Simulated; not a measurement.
# Cis-[FeF2(H2O)4]+ (F₂FeH₈O₄+) (sextet): one molecule under many settings

How do the results and run time of cis-[FeF2(H2O)4]+ (F₂FeH₈O₄+) (sextet) respond when the settings are drawn wide?

Program: an electronic-structure code, Gaussian basis. Level of theory: the settings change from run to run. These are calculated values, not measurements.

## Step 1: The molecule

The geometry comes from an earlier relaxation with PBE-D4/def2-SVP; it is a stationary point, not always the lowest conformer.

15 atoms, charge 1, spin multiplicity 6.

Atoms are counted from 1 here; the program's logs count them from 0.

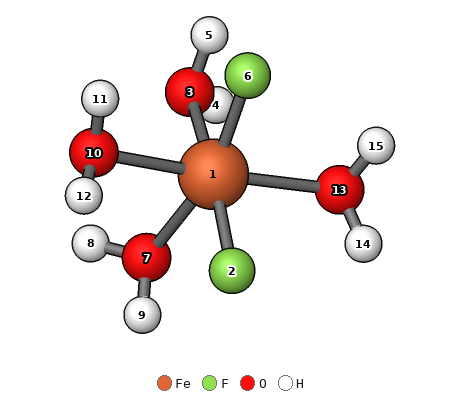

The geometry (iron orange, fluorine green, oxygen red, hydrogen white); atoms are numbered from 1 in the order of the file.

## Step 2: rPW86-PBE/6-31G

Options: restricted open-shell orbitals, a grid of angular degree 47, a point charge of -1.00 e beside it, D3(BJ) with three-body dispersion.

The input, in.yaml:

```yaml
crystal:
  periodic: [false, false, false]
  atoms:
    - {symbol: Fe, position_ang: [0.274300, 0.007756, 0.295890]}
    - {symbol: F, position_ang: [-0.076554, -0.088516, 2.068977]}
    - {symbol: O, position_ang: [-0.012753, -0.180458, -1.841261]}
    - {symbol: H, position_ang: [-0.504683, -0.946471, -2.199949]}
    - {symbol: H, position_ang: [0.880803, -0.210249, -2.243080]}
    - {symbol: F, position_ang: [2.031201, 0.098074, -0.167781]}
    - {symbol: O, position_ang: [-1.860215, 0.174268, 0.111503]}
    - {symbol: H, position_ang: [-2.283831, 0.837652, -0.468793]}
    - {symbol: H, position_ang: [-2.271668, 0.256689, 0.996270]}
    - {symbol: O, position_ang: [0.352007, 2.158815, 0.358640]}
    - {symbol: H, position_ang: [1.267066, 2.408051, 0.106279]}
    - {symbol: H, position_ang: [0.240614, 2.488705, 1.275067]}
    - {symbol: O, position_ang: [0.418878, -2.145414, 0.310288]}
    - {symbol: H, position_ang: [0.181682, -2.474407, 1.203505]}
    - {symbol: H, position_ang: [1.363144, -2.384505, 0.194434]}
basis:
  gaussian: {orbitals: 6-31G, final_grid: {core_spheres: 20, valence_spheres: 16, degree: 47}, point_charges: [{charge: -1.00, position_ang: [5.210, 0.506, -0.455]}]}
total_charge: 1
magnetization: {spin_polarized: false, initial_magnetization: 5}
hamiltonian: {xc: {name: rPW86-PBE}, dispersion: d3bjatm}
scf: {omitted_lower_state_checks: [starts]}
output: {forces: true}
```

Launch:

```sh
> dft run in.yaml --threads 4 --pin off --events-out ev --progress --plain --max-ram 8704MiB
```

The log of the run, shortened:

```text
Functional definition: rPW86-PBE
  name "rPW86-PBE"
  cite "Murray, Lee & Langreth, J. Chem. Theory Comput. 5, 2754 (2009) doi:10.1021/ct900365q"
  cite "Perdew, Burke & Ernzerhof, Phys. Rev. Lett. 77, 3865 (1996) doi:10.1103/PhysRevLett.77.3865"
  parent pbe
[...]
1340 factors; their error is unknown
[...]
a density is far from that of the atoms, so the factors are made again for it
1079 factors; integrals over basis functions are off by at most 1.6e-4 eV
[...]
mean field -48174.71923286 eV, -1770.3882778102 hartree, gradient 2.9e-5 eV, S^2 8.750000; 0 other end points of the search recorded, 0 dependent functions left out
[...]
reference -48174.71940536 eV, -1770.3882841494 hartree; 44, 39 occupied and 55, 60 virtual orbitals, 1079 factors
Total energy: -48175.01458553 eV, -1770.3991318207 hartree
Atom 0 at     0.274300     0.007756     0.295890 Å, force     0.336038     0.100368    -0.801662 eV/Å
Atom 1 at    -0.076554    -0.088516     2.068977 Å, force    -0.205587    -0.025182     0.389134 eV/Å
Atom 2 at    -0.012753    -0.180458    -1.841261 Å, force     0.129680    -0.265539     0.151963 eV/Å
Atom 3 at    -0.504683    -0.946471    -2.199949 Å, force    -0.475121    -0.150706     0.017439 eV/Å
Atom 4 at     0.880803    -0.210249    -2.243080 Å, force     0.555018     0.392656    -0.107374 eV/Å
Atom 5 at     2.031201     0.098074    -0.167781 Å, force    -0.538354    -0.077910     0.088701 eV/Å
Atom 6 at    -1.860215     0.174268     0.111503 Å, force    -0.018882     0.221097     0.207003 eV/Å
Atom 7 at    -2.283831     0.837652    -0.468793 Å, force     0.055508     0.092043    -0.523994 eV/Å
Atom 8 at    -2.271668     0.256689     0.996270 Å, force    -0.041639    -0.266984     0.409484 eV/Å
Atom 9 at     0.352007     2.158815     0.358640 Å, force     0.093586    -0.230751     0.289805 eV/Å
Atom 10 at     1.267066     2.408051     0.106279 Å, force     0.507093     0.054307    -0.552603 eV/Å
Atom 11 at     0.240614     2.488705     1.275067 Å, force    -0.335613     0.143136     0.356204 eV/Å
Atom 12 at     0.418878    -2.145414     0.310288 Å, force     0.123375     0.173685     0.270321 eV/Å
Atom 13 at     0.181682    -2.474407     1.203505 Å, force    -0.438504    -0.121528     0.283427 eV/Å
Atom 14 at     1.363144    -2.384505     0.194434 Å, force     0.536136    -0.037498    -0.465312 eV/Å
Dipole moment:    -0.129331     0.014623    -0.450856 e Å
Checks for a lower state left out: starts
```

Run time: 9.5 s. Hardware: 4 threads of Intel Xeon Platinum 8259CL at 2.50GHz, shared host.

Largest force 0.875 eV/Å.

## Step 3: wPBEh/cc-pVDZ

This run has atoms shaken by 0.15 Å.

The input, in.yaml:

```yaml
crystal:
  periodic: [false, false, false]
  atoms:
    - {symbol: Fe, position_ang: [0.313018, -0.029158, 0.360157]}
    - {symbol: F, position_ang: [0.053385, -0.341747, 2.220898]}
    - {symbol: O, position_ang: [0.142132, -0.138052, -1.908672]}
    - {symbol: H, position_ang: [-0.541834, -1.055712, -2.133912]}
    - {symbol: H, position_ang: [0.800160, -0.312007, -2.409536]}
    - {symbol: F, position_ang: [1.889190, -0.049417, 0.143522]}
    - {symbol: O, position_ang: [-1.769408, 0.292147, -0.242327]}
    - {symbol: H, position_ang: [-2.082771, 0.834032, -0.415814]}
    - {symbol: H, position_ang: [-2.328932, 0.173800, 1.163774]}
    - {symbol: O, position_ang: [0.585992, 2.008297, -0.104540]}
    - {symbol: H, position_ang: [1.100131, 2.553196, 0.149948]}
    - {symbol: H, position_ang: [0.157034, 2.548692, 1.298310]}
    - {symbol: O, position_ang: [0.402752, -1.963737, 0.252242]}
    - {symbol: H, position_ang: [0.188799, -2.433413, 0.972245]}
    - {symbol: H, position_ang: [1.329339, -2.742068, 0.299611]}
basis:
  gaussian: {orbitals: cc-pVDZ}
total_charge: 1
magnetization: {spin_polarized: true, initial_magnetization: 5}
hamiltonian: {xc: {name: wPBEh}}
output: {forces: true}
```

Launched as before.

The log of the run, shortened:

```text
Functional definition: wPBEh
  name "wPBEh"
  cite "Heyd, Scuseria & Ernzerhof, J. Chem. Phys. 118, 8207 (2003) doi:10.1063/1.1564060"
  cite "Krukau, Vydrov, Izmaylov & Scuseria, J. Chem. Phys. 125, 224106 (2006) doi:10.1063/1.2404663"
  cite "Heyd & Scuseria, J. Chem. Phys. 120, 7274 (2004) doi:10.1063/1.1668634"
  cite "Ernzerhof & Perdew, J. Chem. Phys. 109, 3313 (1998) doi:10.1063/1.476928"
  cite "Perdew, Burke & Ernzerhof, Phys. Rev. Lett. 77, 3865 (1996) doi:10.1103/PhysRevLett.77.3865"
  parent pbe
[...]
1577 factors; integrals over basis functions are off by at most 1.2e-3 eV
121 factors; integrals over basis functions are off by at most 3.8e-7 eV
[...]
mean field -48103.51138848 eV, -1767.7714377955 hartree, gradient 5.4e-6 eV, S^2 8.756800; 2 other end points of the search recorded, 0 dependent functions left out
[...]
Atom 5 at     1.889190    -0.049417     0.143522 Å, force     7.866834    -0.023313    -0.888675 eV/Å
Atom 6 at    -1.769408     0.292147    -0.242327 Å, force    25.862226   -48.642229    21.432627 eV/Å
Atom 7 at    -2.082771     0.834032    -0.415814 Å, force   -27.551289    48.025895   -15.539276 eV/Å
Atom 8 at    -2.328932     0.173800     1.163774 Å, force     1.984305     0.355357    -5.151807 eV/Å
Atom 9 at     0.585992     2.008297    -0.104540 Å, force   -14.266532    -9.144476     0.420251 eV/Å
Atom 10 at     1.100131     2.553196     0.149948 Å, force    13.141525    11.904769     4.132344 eV/Å
Atom 11 at     0.157034     2.548692     1.298310 Å, force     0.488958    -2.013186    -4.199141 eV/Å
Atom 12 at     0.402752    -1.963737     0.252242 Å, force     5.514370    -4.115338    -4.128279 eV/Å
Atom 13 at     0.188799    -2.433413     0.972245 Å, force    -3.298543    -2.118780     5.428051 eV/Å
Atom 14 at     1.329339    -2.742068     0.299611 Å, force    -2.937372     4.068166    -1.474995 eV/Å
Dipole moment:    -0.632875    -0.113002    -0.251946 e Å
```

Run time: 23 s. Hardware: 4 threads of Intel Xeon Platinum 8259CL at 2.50GHz, shared host; peak memory 0.89 GiB.

Largest force 59.112 eV/Å, ⟨S²⟩ 8.757.

## Step 4: rPW86-PBE/6-31G

Options: high accuracy, the search for lower states set to off.

The input, in.yaml:

```yaml
crystal:
  periodic: [false, false, false]
  atoms:
    - {symbol: Fe, position_ang: [0.274300, 0.007756, 0.295890]}
    - {symbol: F, position_ang: [-0.076554, -0.088516, 2.068977]}
    - {symbol: O, position_ang: [-0.012753, -0.180458, -1.841261]}
    - {symbol: H, position_ang: [-0.504683, -0.946471, -2.199949]}
    - {symbol: H, position_ang: [0.880803, -0.210249, -2.243080]}
    - {symbol: F, position_ang: [2.031201, 0.098074, -0.167781]}
    - {symbol: O, position_ang: [-1.860215, 0.174268, 0.111503]}
    - {symbol: H, position_ang: [-2.283831, 0.837652, -0.468793]}
    - {symbol: H, position_ang: [-2.271668, 0.256689, 0.996270]}
    - {symbol: O, position_ang: [0.352007, 2.158815, 0.358640]}
    - {symbol: H, position_ang: [1.267066, 2.408051, 0.106279]}
    - {symbol: H, position_ang: [0.240614, 2.488705, 1.275067]}
    - {symbol: O, position_ang: [0.418878, -2.145414, 0.310288]}
    - {symbol: H, position_ang: [0.181682, -2.474407, 1.203505]}
    - {symbol: H, position_ang: [1.363144, -2.384505, 0.194434]}
basis:
  gaussian: {orbitals: 6-31G}
total_charge: 1
magnetization: {spin_polarized: true, initial_magnetization: 5}
hamiltonian: {xc: {name: rPW86-PBE}}
accuracy: high
scf: {lower_state_search: off}
```

The command is unchanged.

The log of the run, shortened:

```text
Functional definition: rPW86-PBE
  name "rPW86-PBE"
  cite "Murray, Lee & Langreth, J. Chem. Theory Comput. 5, 2754 (2009) doi:10.1021/ct900365q"
  cite "Perdew, Burke & Ernzerhof, Phys. Rev. Lett. 77, 3865 (1996) doi:10.1103/PhysRevLett.77.3865"
  parent pbe
[...]
2349 factors; integrals over basis functions are off by at most 5.3e-9 eV
[...]
mean field -48172.45024349 eV, -1770.3048939886 hartree, gradient 3.0e-8 eV, S^2 8.752580; 0 other end points of the search recorded, 0 dependent functions left out
reference -48172.45026415 eV, -1770.3048947481 hartree; 44, 39 occupied and 55, 60 virtual orbitals, 2349 factors
Total energy: -48172.45026415 eV, -1770.3048947481 hartree
Checks for a lower state left out: stability, starts, cluster_reference, orbital_swaps, neighbouring_geometries, increment
```

Wall time 13 s (4 threads of Intel Xeon Platinum 8259CL at 2.50GHz, shared host).

⟨S²⟩ 8.753.

## Step 5: The runs in one table

```tsv
level	charge	multiplicity	geometry	functions	energy (eV)	time
rPW86-PBE/6-31G	1	6	relaxed, point charge	99	-48175.015	9.5 s
wPBEh/cc-pVDZ	1	6	shaken	167	-48103.511	23 s
rPW86-PBE/6-31G	1	6	relaxed	99	-48172.450	13 s
```

## Step 6: Results

| quantity | value |
| --- | --- |
| runs | 3 |
| quickest | rPW86-PBE/6-31G, 9.5 s |
| slowest | wPBEh/cc-pVDZ, 23 s |

What this shows: The runs differ in state or geometry as well as level, so their energies can't be set against each other. Run time spans a factor of 2, from rPW86-PBE/6-31G to wPBEh/cc-pVDZ. The jobs differ in tasks and options as well as level.
